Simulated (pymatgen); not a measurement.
# Na₃CoF₆: X-ray and neutron lines compared

Na₃CoF₆ in the cubic space group Fm3̄m, with a = 8.190 Å (computed by DFT). The two patterns below are simulations from the same structure, for Mo Kα radiation (0.7107 Å) and neutrons of 2.52 Å (without magnetic scattering). The axis Q = 4π sin θ/λ doesn’t depend on the wavelength, so lines of the same planes stand at the same place.

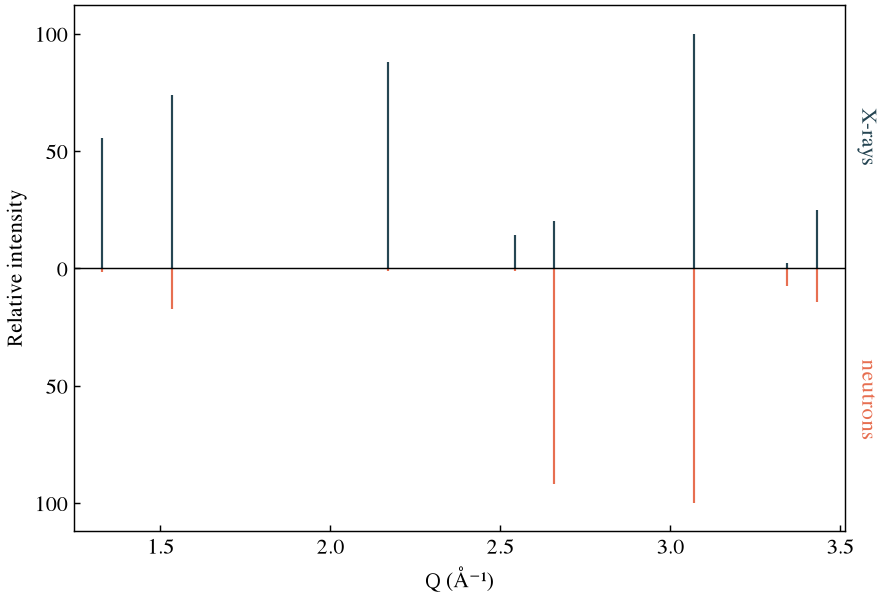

(400), at d = 2.047 Å, is the strongest line with both in the range shown. (222) goes from 20 % with X-rays to 92 % with neutrons. (220) goes from 88 % with X-rays to 1 % with neutrons. X-rays scatter from electrons, so Co with 27 of them outweighs F with 9, and the atoms' scattering falls off towards high Q. Neutrons scatter from nuclei, without such a fall-off, and with scattering lengths that have nothing to do with the number of electrons: 2.5 fm for Co, 3.6 fm for Na and 5.7 fm for F. The X-ray pattern was computed with B factors of 1.0 to 1.4 Å², the neutron pattern with B factors of 0.3 to 0.4 Å². Both patterns are scaled to their strongest line in the range shown; lines under about 1 % are missing. The run says nothing on whether this crystal structure is the stable one.

Measured cost of the runs behind these results (pymatgen, Na3CoF6), all on 1 thread of Arm Neoverse V1, shared host:

| run | wall time |
| --- | --- |
| X-ray powder pattern | 1.9 s |
| neutron powder pattern | 1.7 s |
